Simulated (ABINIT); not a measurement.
MgO (Fm-3m), treated twice.

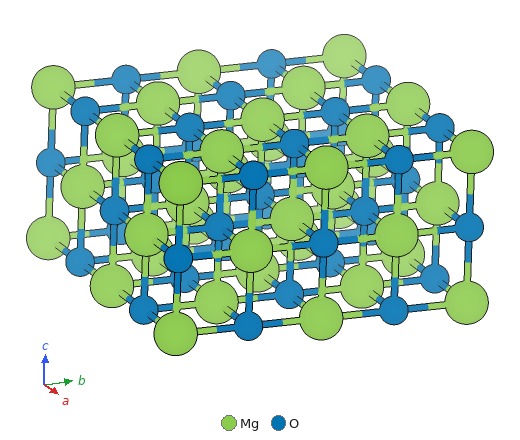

The structure (magnesium green, oxygen blue). 2×2×1 conventional cells are drawn. Some periodic images of atoms are drawn too.

```
Mg O
1.0
     0.00000    2.09700    2.09700
     2.09700    0.00000    2.09700
     2.09700    2.09700    0.00000
Mg O
1 1
Direct
  0.00000 0.00000 0.00000
  0.50000 0.50000 0.50000
```

The cell and positions are those that the Materials Project relaxed with its own functionals (PBE, PBE+U or r2SCAN), kept fixed.

The first (ABINIT, G0W0 on PBE, norm-conserving files, 6×6×6 mesh, 163 bands, screening to 304.8 eV, Godby-Needs plasmon pole) moved the gap on the mesh from 4.89 eV to 7.27 eV.

**Question.** What gap does the second give (ABINIT, one-shot COHSEX on PBE, norm-conserving files, 6×6×6 mesh, 163 bands, screening to 304.8 eV, static)?

9.49 eV, that is +2.22 eV from the first. The static limit lacks the factor Z and usually overshoots.

In the one-shot COHSEX run levels were corrected at 1 k point alone, so a gap called «on the mesh» is the least over those, and an edge elsewhere would be missed.

Measured cost of this study's runs, whether or not they are used above (ABINIT, PBE, MgO, 2 atoms, k-mesh 6×6×6, cutoff 38 Ha), all on 4 MPI ranks of Arm Neoverse V1, shared host:

| run | bands | screening cutoff | frequencies | wall time |
| --- | --- | --- | --- | --- |
| states at fixed density | 171 | – | – | 11 s |
| screening | 163 | 11.2 Ha | plasmon pole | 2.5 min |
| G0W0 self-energy | 163 | 11.2 Ha | plasmon pole | 14 s |
| one-shot COHSEX self-energy | 163 | 11.2 Ha | – | 2.2 s |

Each time is that of one step. Some steps read the files of earlier runs, which need not all be listed here.

[Paths, hosts, dates, memory and timing lines, banners, echoed tables and standing remarks are left out of the program output.]

[Logs are printed without paths, hosts, clocks, repeated set-up lines and the standing remarks that a program may print on its own settings, such as how far it seeks lower states.]

[Runs of the session that timed out or met a known fault of the program may be left out.]

[Hosts, paths, dates, database ids (printed as entryN), source tags and the programs' standing remarks are cut or masked in the printed files.]

[G0W0 gaps are taken among the corrected bands and points alone; a level outside them can change the order at an edge.]

[Where the unnamed code stands beside ABINIT at settings called matched, ABINIT's density can come from a denser mesh and the files from another edition; pairs whose starting gaps differed by over 0.03 eV were left out, so agreement reads better than it is.]
